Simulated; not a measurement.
The system is GaAs (F-43m), space group F-43m.

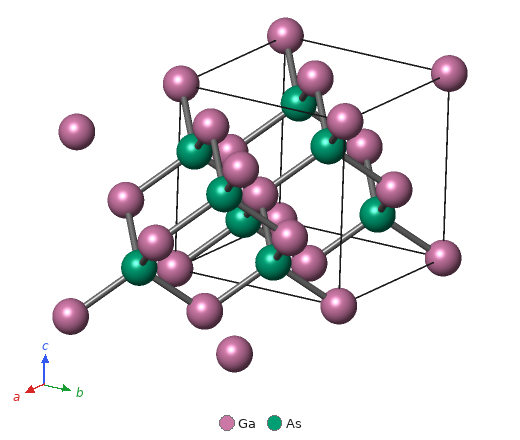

The structure (gallium pink, arsenic teal). Bonds to atoms that aren't drawn are left out. 2×1×1 conventional cells are drawn. Some periodic images of atoms are drawn too.

It takes space group F-43m (No. 216, cubic). The conventional cell has a = 5.683 Å, b = 5.683 Å, c = 5.683 Å, α = 90.00°, β = 90.00°, γ = 90.00°. Nearest to Ga lie 4 As at 2.46 Å. Nearest to As lie 4 Ga at 2.46 Å. Farther neighbours are not listed.

```
Ga As
1.0
     0.00000    2.84151    2.84151
     2.84151    0.00000    2.84151
     2.84151    2.84151    0.00000
Ga As
1 1
Direct
  0.00000 0.00000 0.00000
  0.25000 0.25000 0.25000
```

Method: DFT HSE06, scalar-relativistic, plane waves, PAW; PAW set soft_1. Run with cutoff 420 eV, 10×10×10 k-mesh, 1×1×1 supercell, fixed occupations, PAW set soft 1.

Without the LO-TO term. Patterns of degenerate modes are one choice out of their space.

In doubt: masses and optical values from hybrid runs of this build are listed as unsure, which would bear on masses and optical spectra.

Q: What does the calculation give for the vibrational modes at Γ?

2 atoms give 6 modes, of which three are translations at zero and 3 are optical. In the optical mode the centre of mass rests, so Ga takes the share M(As)/(M(Ga) + M(As)) = 52 % of the kinetic energy. The highest mode in this list at Γ, 267.7 cm⁻¹, has its largest share on Ga (52 % of the kinetic energy).

Without the LO-TO term. The modes at Γ (shares of kinetic energy by element, %):

```tsv
mode	frequency (cm⁻¹)	symmetry	Ga %	As %
1	0.0	acoustic	48	52
2	0.0	acoustic	48	52
3	0.0	acoustic	48	52
4	267.7	T2	52	48
5	267.7	T2	52	48
6	267.7	T2	52	48
```

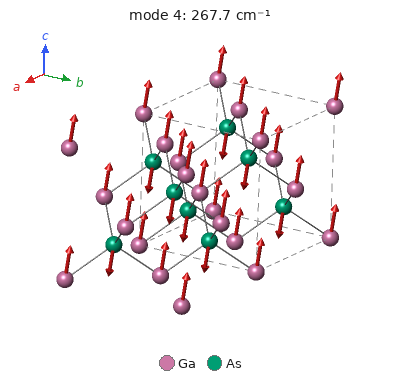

Displacement patterns of mode 4 at Γ; arrows are exaggerated.

The run (finite-displacement phonons, HSE06, GaAs, 2 atoms, k-mesh 10×10×10, cutoff 420 eV, supercell 1×1×1) took 2.4 min on 4 threads of Arm Neoverse V2, shared host.

[Logs are printed without paths, hosts, clocks, repeated set-up lines and the standing remarks that a program may print on its own settings, such as how far it seeks lower states.]

[Hosts, paths, dates, database ids (printed as entryN), source tags and the programs' standing remarks are cut or masked in the printed files.]
